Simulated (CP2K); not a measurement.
System: CuPt, space group R-3m (No. 166).

Structure:
```cif
data_structure
_symmetry_space_group_name_H-M 'P 1'
_symmetry_Int_Tables_number 1
_cell_length_a 4.5266
_cell_length_b 4.5266
_cell_length_c 4.5266
_cell_angle_alpha 35.030
_cell_angle_beta 35.030
_cell_angle_gamma 35.030
_cell_volume 27.29
loop_
_atom_site_label
_atom_site_type_symbol
_atom_site_fract_x
_atom_site_fract_y
_atom_site_fract_z
_atom_site_occupancy
Pt1 Pt 0.50000 0.50000 0.50000 1
Cu1 Cu 0.00000 0.00000 0.00000 1
```

How it was computed, with CP2K 2026.2: DFT in Gaussian orbitals with a plane-wave density, no spin polarisation; energies at scaled volumes of the given cell, shape and fractions fixed, counted from the fit's minimum, third-order Birch-Murnaghan fit. Level: PBE.

k mesh 11×11×11; occupations Fermi–Dirac; smearing width 0.05 eV; potentials GTH PBE with UZH TZVP basis; density cutoff 6123 eV; program settings ngrids 5, basis sets Pt TZVP-MOLOPT-PBE-GTH-q18, basis sets Cu TZVP-MOLOPT-PBE-GTH-q11, cutoff ry 450 Ry, rel cutoff ry 60 Ry.

Predict the energy against volume. The volume takes the values 12.82, 13.10, 13.37, 13.64, 13.92, 14.19, 14.46 Å³/atom.

A third-order Birch–Murnaghan fit gives V0 = 14.06 Å³/atom, B0 = 199 GPa and B′ = 5.3. The energy is 81.39 meV/atom at volume 12.82 Å³/atom and 6.77 meV/atom at 14.46 Å³/atom; the lowest computed point is at volume 14.19 Å³/atom (0.74 meV/atom).

```
volume (Å³/atom)  energy (meV/atom)
           12.82              81.39
           13.10              47.25
           13.37              23.20
           13.64               8.10
           13.92               0.91
           14.19               0.74
           14.46               6.77
```

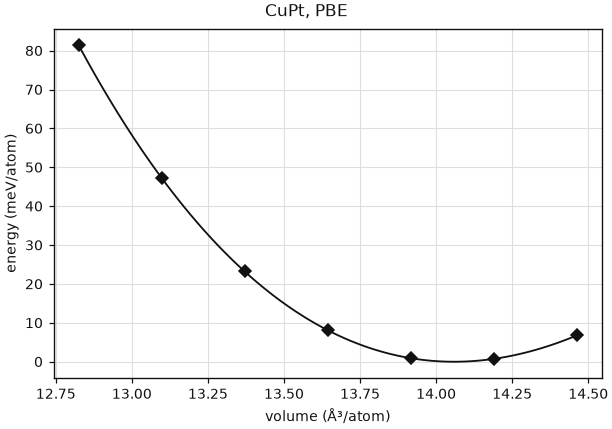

Caveats: spin-orbit coupling left out, heavy elements; shape and atomic fractions are frozen while scaling, which makes layered, chain and framework solids too stiff.

Timing: the PBE equation of state behind this (2 atoms in its input) took 37 min of wall time on one thread of Intel Xeon 6975P-C (Granite Rapids). The host was shared with other jobs.
